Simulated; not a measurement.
# SrTiC: a trial structure relaxed

The task: take a trial cell of SrTiC to zero force and stress.

Computed with an electronic-structure code (DFT PBE, scalar-relativistic, plane waves, PAW, unless a step's input says otherwise).

## 1. The structure to begin with

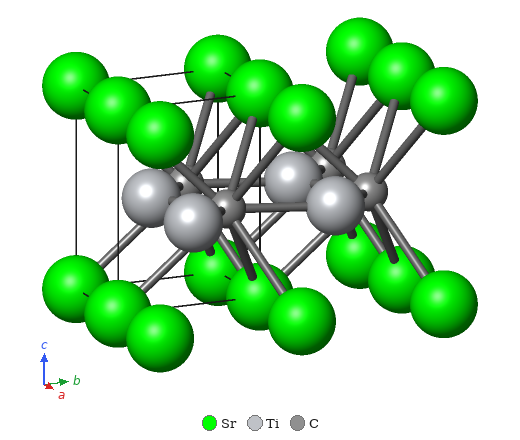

The starting structure, seen slightly off an axis (strontium green, titanium light grey, carbon grey). 2×2×1 cells are drawn. Atoms on the faces are drawn again on the opposite ones.

As a file:

```
CELL_PARAMETERS angstrom
4.12419 0.00000 0.00000
-2.06209 3.57165 0.00000
0.00000 0.00000 4.38970
ATOMIC_POSITIONS crystal
Sr 0.00000 0.00000 0.00000
Ti 0.66667 0.33333 0.50000
C 0.33333 0.66667 0.50000
```

A structure generator made this guess: species swapped into a database cell of EuAlSi (P-6m2, No. 187), with Sr on the Eu sites, Ti on the Al sites and C on the Si sites. Its size is a rough estimate.

## 2. Probe: one point on a coarse mesh

input.yaml reads:

```yaml
crystal:
  lattice:
    - [4.12418552, 0.0, 0.0]
    - [-2.06209276, 3.57164943, 0.0]
    - [0.0, 0.0, 4.38970096]
  atoms:
    - { symbol: Sr, position: [0.0, 0.0, 0.0] }
    - { symbol: Ti, position: [0.66666667, 0.33333333, 0.5] }
    - { symbol: C, position: [0.33333333, 0.66666667, 0.5] }
basis:
  ecutwfc: 420
kpoints:
  mp_grid: { grid: [6, 6, 4] }
hamiltonian:
  xc: pbe
scf:
  occupations: { method: gaussian, width: 0.1 }
  lower_state_search: "off"
output:
  forces: true
  stress: true
  eigenvalues: true
```

Command:

```console
dft run input.yaml --threads 1 --pin off --max-ram 2048MiB --backend cpu --events-out ev --progress --plain --runs-dir out
```

The program printed, cut to the lines that bear on the results:

```text
Warning: RAYON_NUM_THREADS=1 ignored (pool sized by the plan → 1); use --threads N
[...]
Pseudopotentials: kind: paw
Pseudopotential: Sr, paw, valence charge 10, recommended cutoff 420 eV (normal), Sr.paw
Pseudopotential: Ti, paw, valence charge 12, recommended cutoff 420 eV (normal), Ti.paw
Pseudopotential: C, paw, valence charge 4, recommended cutoff 420 eV (normal), C.paw
Functional definition: PBE
[...]
Crystal: 3 atoms, lattice volume = 64.661 Å³
Basis set: ecut = 420 eV, 1251 PW (Γ), exchange–correlation on 60×60×60 points (8 copies of the dense FFT grid, shifted against one another)
Bands: 17, of which v1, the nominal top of the filled ones, is band 13 counted from 1 (12 counted from 0)
Symmetry: 12 space group operations
Space group: P-6m2 (ITA 187), of the structure as read, at distance tolerance 4.0e-5 Å
k-points: 21 of 144 (time reversal used)
[...]
SCF iter   1: F=—  HF=-6293.214882 eV  |F-HF|=—  |Δ(HF+E_count)|=         —  Δρ=9.12e-3  dr2=5.15e-2  ethr=1.77e-3  ⟨swp⟩=6.5  Hψ=2227  notcnv=0
[...]
SCF iter   7: F=-6293.210510 eV  HF=-6293.210510 eV  |F-HF|=9.87e-9  |Δ(HF+E_count)|=   2.79e-7  Δρ=7.06e-6  dr2=2.89e-8  ethr=3.85e-10  ⟨swp⟩=6.7  Hψ=1797  notcnv=0
[...]
SCF converged after 7 iterations
Free energy (F): -6293.210510 eV
[...]
E sigma→0 (E₀):  -6293.199242 eV
Entropy (-TS):   -0.022536 eV (-7.512 meV/atom)
Fermi energy:    9.045976 eV
[...]
--- Forces (eV/Å), atoms counted from 1 ---
  atom   1  Sr     0.00000000    -0.00000000     0.00000000
  atom   2  Ti    -0.00000000    -0.00000000     0.00000000
  atom   3  C      0.00000000    -0.00000000     0.00000000
[...]
--- Stress (GPa, compression-positive) ---
      -17.090860       0.000000       0.000000
        0.000000     -17.090860       0.000000
        0.000000       0.000000       1.742424
  P = ⅓ Tr σ = -10.8131 GPa (-108.131 kbar)
--- Band table (eV; the first three rows and the last of 21) ---
  k-point 0: bands = ["-48.5452", "-26.3394", "-24.8152", "-24.8152", "-24.7577", "-8.4457", "-8.2759", "-8.2759", "-0.7314", "6.6013", "6.6013", "6.9997", "8.3493", "9.4147", "9.4147", "10.2060", "11.4730"]
[...]
```

Wall time 2.5 s (1 thread of Arm Neoverse V2, shared host); peak memory 0.32 GiB.

Read-out: pressure -10.8 GPa, largest force 0.00 eV/Å, gap on this mesh none (metal). A cheap, loose relaxation comes first.

## 3. Coarse relaxation

Changes to input.yaml since step 2:

```diff
@@ -22 +22,6 @@
   eigenvalues: true
+relax:
+  adjacent_minimum: "off"
+  f_tol: 0.04
+  max_steps: 70
+  cell: { stress_tol: 0.4 }
```

Command:

```console
dft run input.yaml --threads 1 --pin off --max-ram 2048MiB --backend cpu --events-out ev --progress --plain --runs-dir out
```

The program printed:

```text
Warning: RAYON_NUM_THREADS=1 ignored (pool sized by the plan → 1); use --threads N
Engine: dft, aarch64-unknown-linux-gnu
[... 5 set-up lines as earlier in the session ...]
  parameter kappa = 0.804
  parameter beta = 0.06672455060314922
  exchange = pbe_x(kappa = kappa, mu = beta*pi^2/3)
  correlation = pbe_c(beta = beta)
Crystal: 3 atoms, lattice volume = 64.661 Å³
Basis set: ecut = 420 eV, 1251 PW (Γ), exchange–correlation on 60×60×60 points (8 copies of the dense FFT grid, shifted against one another)
Bands: 17, of which v1, the nominal top of the filled ones, is band 13 counted from 1 (12 counted from 0)
[... 2 set-up lines as earlier in the session ...]
k-points: 21 of 144 (time reversal used)
Non-local potential: Sr, projectors of the file, l = 0: 3, l = 1: 2, l = 2: 2
Non-local potential: Ti, projectors of the file, l = 0: 3, l = 1: 2, l = 2: 3, l = 3: 1
Non-local potential: C, projectors of the file, l = 0: 2, l = 1: 2, l = 2: 1
PAW form: soft (Blöchl's): semilocal exchange-correlation on the pseudo side does not see the compensation charge
PAW one-centre angular grid: Sr, 110 points (default); XC on 64 Gauss nodes
PAW one-centre angular grid: Ti, 590 points (default); XC on 64 Gauss nodes
PAW one-centre angular grid: C, 110 points (default); XC on 64 Gauss nodes
Initial density: superposition of atomic densities (neutral atoms: chi_scale 0, normalization atom), corrected by the library's trained network
Initial wavefunctions: pseudopotential atomic-orbital guess
Functional: x = pbe(κ = 0.804, μ = 0.2195149727645171), c = pbe(β = 0.06672455060314922)
SCF iter   1: F=—  HF=-6293.214882 eV  |F-HF|=—  |Δ(HF+E_count)|=         —  Δρ=9.12e-3  dr2=5.15e-2  ethr=1.77e-3  ⟨swp⟩=6.5  Hψ=2227  notcnv=0
preconditioner: auto → Kerker (q_TF=auto, 2.344 Å⁻¹)  [metal: Δε(μ)=0.014 eV  Ē_g=9.635 eV  σ=0.100 eV  W_gap=0.08  n_scr=20 (ndim 8)  ℏωp=18.5 eV  f_vac=0.000  D(μ)=4.65/eV (n_scr^D=58)]
SCF iter   2: F=—  HF=-6293.211732 eV  |F-HF|=—  |Δ(HF+E_count)|=   3.15e-3  Δρ=5.24e-3  dr2=1.57e-2  ethr=1.98e-4  ⟨swp⟩=1.0  Hψ=525  notcnv=0
SCF iter   3: F=—  HF=-6293.210639 eV  |F-HF|=—  |Δ(HF+E_count)|=   1.09e-3  Δρ=9.57e-4  dr2=8.34e-4  ethr=6.04e-5  ⟨swp⟩=2.0  Hψ=406  notcnv=0
SCF iter   4: F=—  HF=-6293.210528 eV  |F-HF|=—  |Δ(HF+E_count)|=   1.10e-4  Δρ=3.12e-4  dr2=1.16e-4  ethr=3.21e-6  ⟨swp⟩=2.4  Hψ=492  notcnv=0
SCF iter   5: F=—  HF=-6293.210507 eV  |F-HF|=—  |Δ(HF+E_count)|=   2.18e-5  Δρ=1.12e-4  dr2=9.67e-6  ethr=4.44e-7  ⟨swp⟩=2.1  Hψ=446  notcnv=0
SCF iter   6: F=—  HF=-6293.210510 eV  |F-HF|=—  |Δ(HF+E_count)|=   3.26e-6  Δρ=3.07e-5  dr2=5.48e-7  ethr=3.72e-8  ⟨swp⟩=2.7  Hψ=602  notcnv=0
SCF iter   7: F=-6293.210510 eV  HF=-6293.210510 eV  |F-HF|=9.92e-9  |Δ(HF+E_count)|=   2.80e-7  Δρ=7.05e-6  dr2=2.89e-8  ethr=3.85e-10  ⟨swp⟩=6.7  Hψ=1797  notcnv=0
SCF 1 converged in 7 iterations: F = -6293.210510 eV  dr2 = 2.89e-8
relax step   1: F+E_penalty+E_count = -6293.21051014 eV  Δ(F+E_penalty+E_count) = +0.000e0 eV  max|allowed force component| = 1.727e-16 eV/Å  Δτ_max = 0.0000 Å  P = -10.813 GPa  Ω = 64.661 Å³  (7 SCF iters, dr2 threshold 1.00e-7 eV, accepted)
Crystal: 3 atoms, lattice volume = 59.159 Å³
Basis set: ecut = 420 eV, 1155 PW (Γ), exchange–correlation on 60×60×60 points (8 copies of the dense FFT grid, shifted against one another)
Initial density: handed on by an earlier stage of this run
Initial wavefunctions: those handed on with the density
iter 1 solved again at ethr=6.57e-4 eV; its pass at ethr=3.10e-3 eV (dr2=1.71e-1 eV) is discarded
SCF iter   1: F=—  HF=-6293.800750 eV  |F-HF|=—  |Δ(HF+E_count)|=         —  Δρ=1.37e-2  dr2=1.72e-1  ethr=6.57e-4  ⟨swp⟩=1.1  Hψ=2498  notcnv=0
preconditioner: auto → Kerker (q_TF=auto, 2.379 Å⁻¹)  [metal: Δε(μ)=0.063 eV  Ē_g=9.934 eV  σ=0.100 eV  W_gap=0.35  n_scr=20 (ndim 8)  ℏωp=19.3 eV  f_vac=0.000  D(μ)=3.98/eV (n_scr^D=40)]
SCF iter   2: F=—  HF=-6293.776924 eV  |F-HF|=—  |Δ(HF+E_count)|=   2.38e-2  Δρ=4.47e-3  dr2=1.82e-2  ethr=6.57e-4  ⟨swp⟩=2.0  Hψ=491  notcnv=0
SCF iter   3: F=—  HF=-6293.774158 eV  |F-HF|=—  |Δ(HF+E_count)|=   2.77e-3  Δρ=1.06e-3  dr2=7.36e-4  ethr=6.99e-5  ⟨swp⟩=2.0  Hψ=427  notcnv=0
SCF iter   4: F=—  HF=-6293.774225 eV  |F-HF|=—  |Δ(HF+E_count)|=   6.63e-5  Δρ=2.69e-4  dr2=5.86e-5  ethr=2.83e-6  ⟨swp⟩=2.0  Hψ=448  notcnv=0
SCF iter   5: F=—  HF=-6293.774264 eV  |F-HF|=—  |Δ(HF+E_count)|=   3.96e-5  Δρ=8.98e-5  dr2=8.27e-6  ethr=2.26e-7  ⟨swp⟩=2.2  Hψ=487  notcnv=0
SCF iter   6: F=—  HF=-6293.774266 eV  |F-HF|=—  |Δ(HF+E_count)|=   1.71e-6  Δρ=3.09e-5  dr2=6.60e-7  ethr=3.18e-8  ⟨swp⟩=2.1  Hψ=467  notcnv=0
SCF iter   7: F=-6293.774266 eV  HF=-6293.774266 eV  |F-HF|=2.68e-8  |Δ(HF+E_count)|=   7.92e-8  Δρ=9.29e-6  dr2=7.61e-8  ethr=1.15e-9  ⟨swp⟩=6.8  Hψ=1814  notcnv=0
SCF 2 converged in 7 iterations: F = -6293.774266 eV  dr2 = 7.61e-8
relax step   2: F+E_penalty+E_count = -6293.77426611 eV  Δ(F+E_penalty+E_count) = -5.638e-1 eV  max|allowed force component| = 1.388e-16 eV/Å  Δτ_max = 0.0000 Å  P = -5.687 GPa  Ω = 59.159 Å³  energy of the carried Pulay correction = +2.845e-3 eV  (7 SCF iters, dr2 threshold 3.00e-7 eV, accepted)
Crystal: 3 atoms, lattice volume = 55.406 Å³
Basis set: ecut = 420 eV, 1095 PW (Γ), exchange–correlation on 60×60×60 points (8 copies of the dense FFT grid, shifted against one another)
iter 1 solved again at ethr=6.76e-4 eV; its pass at ethr=3.10e-3 eV (dr2=1.76e-1 eV) is discarded
SCF iter   1: F=—  HF=-6294.133167 eV  |F-HF|=—  |Δ(HF+E_count)|=         —  Δρ=1.69e-2  dr2=1.76e-1  ethr=6.76e-4  ⟨swp⟩=1.0  Hψ=2641  notcnv=0
preconditioner: auto → Kerker (q_TF=auto, 2.405 Å⁻¹)  [metal: Δε(μ)=0.020 eV  Ē_g=10.278 eV  σ=0.100 eV  W_gap=0.11  n_scr=20 (ndim 8)  ℏωp=20.0 eV  f_vac=0.000  D(μ)=3.55/eV (n_scr^D=40)]
SCF iter   2: F=—  HF=-6294.106267 eV  |F-HF|=—  |Δ(HF+E_count)|=   2.69e-2  Δρ=6.92e-3  dr2=2.02e-2  ethr=6.76e-4  ⟨swp⟩=2.0  Hψ=528  notcnv=0
SCF iter   3: F=—  HF=-6294.104582 eV  |F-HF|=—  |Δ(HF+E_count)|=   1.69e-3  Δρ=2.18e-3  dr2=1.98e-3  ethr=7.75e-5  ⟨swp⟩=2.0  Hψ=446  notcnv=0
SCF iter   4: F=—  HF=-6294.104714 eV  |F-HF|=—  |Δ(HF+E_count)|=   1.32e-4  Δρ=3.70e-4  dr2=1.21e-4  ethr=7.61e-6  ⟨swp⟩=1.9  Hψ=449  notcnv=0
SCF iter   5: F=—  HF=-6294.104785 eV  |F-HF|=—  |Δ(HF+E_count)|=   7.16e-5  Δρ=1.44e-4  dr2=1.17e-5  ethr=4.66e-7  ⟨swp⟩=2.2  Hψ=518  notcnv=0
SCF iter   6: F=—  HF=-6294.104787 eV  |F-HF|=—  |Δ(HF+E_count)|=   1.38e-6  Δρ=4.22e-5  dr2=1.05e-6  ethr=4.50e-8  ⟨swp⟩=2.5  Hψ=534  notcnv=0
SCF iter   7: F=-6294.104787 eV  HF=-6294.104787 eV  |F-HF|=1.77e-8  |Δ(HF+E_count)|=   3.51e-7  Δρ=9.77e-6  dr2=5.55e-8  ethr=1.15e-9  ⟨swp⟩=7.3  Hψ=1919  notcnv=0
SCF 3 converged in 7 iterations: F = -6294.104787 eV  dr2 = 5.55e-8
relax step   3: F+E_penalty+E_count = -6294.10478699 eV  Δ(F+E_penalty+E_count) = -3.305e-1 eV  max|allowed force component| = 1.457e-16 eV/Å  Δτ_max = 0.0000 Å  P = +1.409 GPa  Ω = 55.406 Å³  energy of the carried Pulay correction = +4.962e-3 eV  (7 SCF iters, dr2 threshold 3.00e-7 eV, accepted)
[... 11 lines left out ...]
relax step   4: F+E_penalty+E_count = -6294.22312643 eV  Δ(F+E_penalty+E_count) = -1.183e-1 eV  max|allowed force component| = 2.575e-16 eV/Å  Δτ_max = 0.0000 Å  P = +2.009 GPa  Ω = 56.169 Å³  energy of the carried Pulay correction = +4.572e-3 eV  (6 SCF iters, dr2 threshold 3.00e-7 eV, accepted)
[... 12 lines left out ...]
relax step   5: F+E_penalty+E_count = -6294.27520294 eV  Δ(F+E_penalty+E_count) = -5.208e-2 eV  max|allowed force component| = 1.141e-16 eV/Å  Δτ_max = 0.0000 Å  P = +0.765 GPa  Ω = 57.989 Å³  energy of the carried Pulay correction = +3.605e-3 eV  (6 SCF iters, dr2 threshold 3.00e-7 eV, accepted)
[... 12 lines left out ...]
relax step   6: F+E_penalty+E_count = -6294.27880096 eV  Δ(F+E_penalty+E_count) = -3.598e-3 eV  max|allowed force component| = 9.406e-17 eV/Å  Δτ_max = 0.0000 Å  P = +0.029 GPa  Ω = 58.817 Å³  energy of the carried Pulay correction = +3.170e-3 eV  (6 SCF iters, dr2 threshold 3.00e-7 eV, accepted)
[... 11 lines left out ...]
relax step   7: F+E_penalty+E_count = -6294.29126738 eV  Δ(F+E_penalty+E_count) = -1.247e-2 eV  max|allowed force component| = 7.710e-17 eV/Å  Δτ_max = 0.0000 Å  P = +0.322 GPa  Ω = 58.817 Å³  stress off target by 9.35e-1 GPa  SCF on the basis re-selected at this cell (its energy is not comparable with the rows above)  (6 SCF iters)
[... 13 lines left out ...]
relax step   8: F+E_penalty+E_count = -6294.29300755 eV  Δ(F+E_penalty+E_count) = -1.740e-3 eV  max|allowed force component| = 2.652e-16 eV/Å  Δτ_max = 0.0000 Å  P = +0.050 GPa  Ω = 59.283 Å³  energy of the carried Pulay correction = -2.199e-4 eV  (6 SCF iters, dr2 threshold 3.00e-7 eV, accepted)
iter 1 solved again at ethr=1.30e-6 eV; its pass at ethr=3.10e-3 eV (dr2=3.38e-4 eV) is discarded
SCF iter   1: F=—  HF=-6294.293236 eV  |F-HF|=—  |Δ(HF+E_count)|=         —  Δρ=7.23e-5  dr2=1.23e-7  ethr=1.30e-6  ⟨swp⟩=3.1  Hψ=3173  notcnv=0
eigensolver tolerance schedule: the retry pair's looser diagonalisation over-reported the residual by 2747.29 of it (diagonalisation noise at an unbounded share of the residual, at the tolerance the schedule requests for it); recorded, not acted on — ethr = c·dr2/N_el stays at c = 1.0e-1
preconditioner: auto → Resta (q_TF=auto, 2.378 Å⁻¹)  ε∞=4.6  [insulator: Δε(μ)=0.207 eV  Ē_g=10.223 eV  σ=0.100 eV  W_gap=0.67  n_scr=20 (ndim 8)  ℏωp=19.3 eV  f_vac=0.000  D(μ)=1.46/eV (n_scr^D=8)  ε∞_Penn≈4.6]
SCF iter   2: F=—  HF=-6294.293252 eV  |F-HF|=—  |Δ(HF+E_count)|=   1.63e-5  Δρ=3.65e-5  dr2=2.51e-8  ethr=4.73e-10  ⟨swp⟩=3.1  Hψ=734  notcnv=0
iter 3 did not close the SCF: its close was put off for the readings that it lacked (scf_convergence_deferred on its scf_iter line)
SCF iter   3: F=-6294.293258 eV  HF=-6294.293258 eV  |F-HF|=1.05e-7  |Δ(HF+E_count)|=   5.89e-6  Δρ=5.10e-6  dr2=1.15e-9  ethr=9.66e-11  ⟨swp⟩=2.0  Hψ=496  notcnv=0
iter 4 did not close the SCF: its close was put off for the readings that it lacked (scf_convergence_deferred on its scf_iter line)
SCF iter   4: F=-6294.293258 eV  HF=-6294.293258 eV  |F-HF|=2.29e-10  |Δ(HF+E_count)|=   1.05e-7  Δρ=4.03e-7  dr2=4.92e-11  ethr=4.41e-12  ⟨swp⟩=2.0  Hψ=456  notcnv=0
iter 5 did not close the SCF: its close was put off for the readings that it lacked (scf_convergence_deferred on its scf_iter line)
SCF iter   5: F=-6294.293258 eV  HF=-6294.293258 eV  |F-HF|=7.28e-12  |Δ(HF+E_count)|=  2.36e-10  Δρ=1.35e-7  dr2=1.52e-11  ethr=1.00e-12  ⟨swp⟩=1.1  Hψ=360  notcnv=0
SCF iter   6: F=-6294.293258 eV  HF=-6294.293258 eV  |F-HF|=0.00e0  |Δ(HF+E_count)|=  1.82e-12  Δρ=3.97e-8  dr2=1.23e-12  ethr=1.00e-12  ⟨swp⟩=2.1  Hψ=983  notcnv=0
SCF 9 converged in 6 iterations: F = -6294.293258 eV  dr2 = 1.23e-12
relax step   9: F+E_penalty+E_count = -6294.29325825 eV  Δ(F+E_penalty+E_count) = -2.507e-4 eV  max|allowed force component| = 3.069e-16 eV/Å  Δτ_max = 0.0000 Å  P = +0.056 GPa  Ω = 59.283 Å³  stress off target by 2.03e-1 GPa  SCF on the basis re-selected at this cell (its energy is not comparable with the rows above)  (6 SCF iters)
basis re-selected at this cell: Δ(F+E_penalty+E_count) = -2.507e-4 eV, ΔP = +0.006 GPa vs the last step (what re-selecting the basis moved, of the pressure what is left beyond the Pulay correction that the steps carried, after the strain that the cell walked since its last selection, with what the two solves' SCF thresholds leave and, on support functions, any second-order correction that the steps lacked; it is no measure of the basis error at this ecutwfc). This SCF's stress stands 2.03e-1 GPa from its target on what of the cell is left free (relax.cell.stress_tol is 4.00e-1 GPa) and its largest allowed force component is 3.07e-16 eV/Å (relax.f_tol is 4.00e-2 eV/Å): within both
SCF converged after 6 iterations
Free energy (F): -6294.293258 eV
Harris-Foulkes:  -6294.293258 eV  (|F-HF|=0.00e0)
Internal energy: -6294.285955 eV  (E = F + TS)
E sigma→0 (E₀):  -6294.289607 eV
Entropy (-TS):   -0.007303 eV (-2.434 meV/atom)
Fermi energy:    10.227995 eV
--- Per-component energies (eV) ---
  E_band       = -262.544420
  E_kinetic    = 603.586523
  E_local      = -1777.080343  (includes V_loc(G=0)·N_el)
  E_nonlocal   = 236.822723
  E_hartree    = 616.947022
  E_xc         = -318.357999
  E_vxc        = -342.883818  (∫ρ·V_xc dr)
  E_paw        = -3840.565799  (= ΣΔE_a)
  E_vpaw       = -216.883712  (= ΣTr[D̂ρ^β])
  E_aug_tail   = 0.000140  (compensation charges beyond the density's cutoff)
  E_ewald      = -1815.638221
  E_smearing   = -0.007303  (= −TS)
  E_closure    = 0.000000  (closes the sum)
  Σ components = -6294.293258   (vs F -6294.293258, Δ=0.00e0)
--- Forces (eV/Å), atoms counted from 1 ---
  atom   1  Sr     0.00000000    -0.00000000    -0.00000000
  atom   2  Ti    -0.00000000    -0.00000000     0.00000000
  atom   3  C      0.00000000    -0.00000000    -0.00000000
  max |Σ_I F_I| component: 9.83e-16 eV/Å
--- Stress (GPa, compression-positive) ---
       -0.017443       0.000000      -0.000000
       -0.000000      -0.017443      -0.000000
       -0.000000      -0.000000       0.202673
  P = ⅓ Tr σ = 0.0559 GPa (0.559 kbar)
--- Band table (eV; the first three rows and the last of 21) ---
  k-point 0: bands = ["-46.7717", "-25.5310", "-23.0646", "-23.0252", "-23.0252", "-7.6108", "-7.2738", "-7.2738", "-0.1208", "7.3938", "7.3938", "7.5814", "8.3757", "11.3110", "11.3110", "12.0749", "13.3348"]
  k-point 1: bands = ["-46.7717", "-25.5330", "-23.0613", "-23.0252", "-23.0252", "-7.6419", "-7.2736", "-7.2736", "0.0274", "6.7774", "7.3754", "7.3754", "9.3268", "11.1983", "11.1983", "11.7675", "13.5971"]
  k-point 2: bands = ["-46.7717", "-25.5349", "-23.0579", "-23.0252", "-23.0252", "-7.6725", "-7.2734", "-7.2734", "0.1840", "6.2949", "7.3579", "7.3579", "10.4125", "10.8982", "11.0876", "11.0876", "13.9899"]
  k-point 20: bands = ["-46.7656", "-25.4445", "-23.0877", "-23.0749", "-23.0549", "-7.7709", "-7.7706", "-7.4880", "1.1184", "7.5593", "7.6658", "8.3164", "9.9741", "10.0085", "10.6478", "11.1168", "12.2133"]
--- Relaxed structure (7 steps of the walk, 7 accepted, 2 SCFs on fresh bases) ---
  F+E_penalty+E_count = -6294.29325825 eV   max|allowed force component| = 3.069e-16 eV/Å   (the final SCF, on the basis selected at the relaxed cell)
  cell:  # Å, volume = 59.2828 Å³
    - [3.639718475635672, 0.0, 0.0]
    - [-1.819859237817836, 3.152088662524065, 0.0]
    - [0.0, 0.0, 5.167282116224166]
  atoms:
    - { symbol: Sr, position: [-2.2796593139365256e-34, -3.403121753423494e-33, 0.0] }
    - { symbol: Ti, position: [0.6666666666666666, 0.33333333333333326, 0.5] }
    - { symbol: C, position: [0.33333333333333326, 0.6666666666666665, 0.5] }
```

Wall time 21 s (1 thread of Arm Neoverse V2, shared host); peak memory 0.33 GiB.

The steps of the relaxation:

| step | energy from step 1 (eV/cell) | largest force component (eV/Å) | pressure (GPa) | volume (Å³) |
| --- | --- | --- | --- | --- |
| 1 | 0.0000 | 0.0000 | -10.81 | 64.66 |
| 2 | -0.5638 | 0.0000 | -5.69 | 59.16 |
| 3 | -0.8943 | 0.0000 | 1.41 | 55.41 |
| 4 | -1.0126 | 0.0000 | 2.01 | 56.17 |
| 5 | -1.0647 | 0.0000 | 0.77 | 57.99 |
| 6 | -1.0683 | 0.0000 | 0.03 | 58.82 |
| 7 | -1.0808 | 0.0000 | 0.32 | 58.82 |
| 8 | -1.0825 | 0.0000 | 0.05 | 59.28 |
| 9 | -1.0827 | 0.0000 | 0.06 | 59.28 |

Step 1 is the start. Steps 7, 9 each repeat the geometry before them on a plane-wave basis chosen anew, so the energy can jump there without any move.

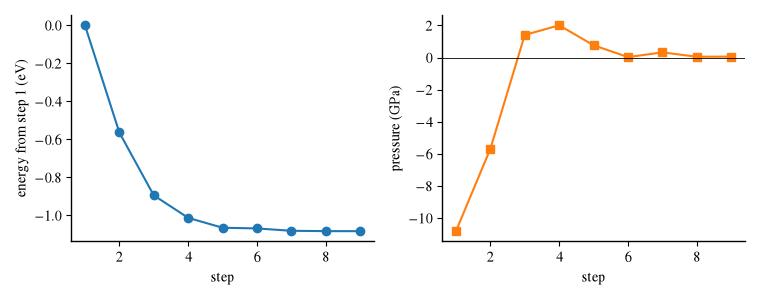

Energy and pressure along the relaxation.

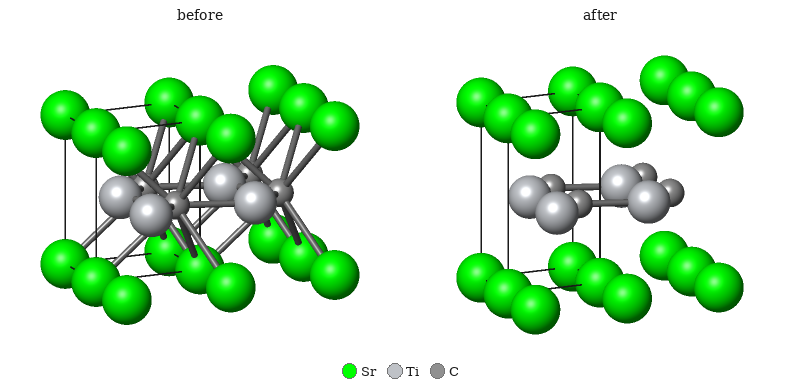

The structure before (left) and after (right) the relaxation, drawn at the same scale.

|  | before | after | change |
| --- | --- | --- | --- |
| a (Å) | 4.124 | 3.640 | -11.7 % |
| b (Å) | 4.124 | 3.640 | -11.7 % |
| c (Å) | 4.390 | 5.167 | +17.7 % |
| volume (Å³/atom) | 21.55 | 19.76 | -8.3 % |
| shortest distance (Å) | 2.381 | 2.101 | -11.7 % |
| space group (0.01 Å) | P-6m2 | P-6m2 | same |

The run keeps the 12 symmetry operations of the start, so it could not have lowered the symmetry.

(Continued in part 2 of 2.)
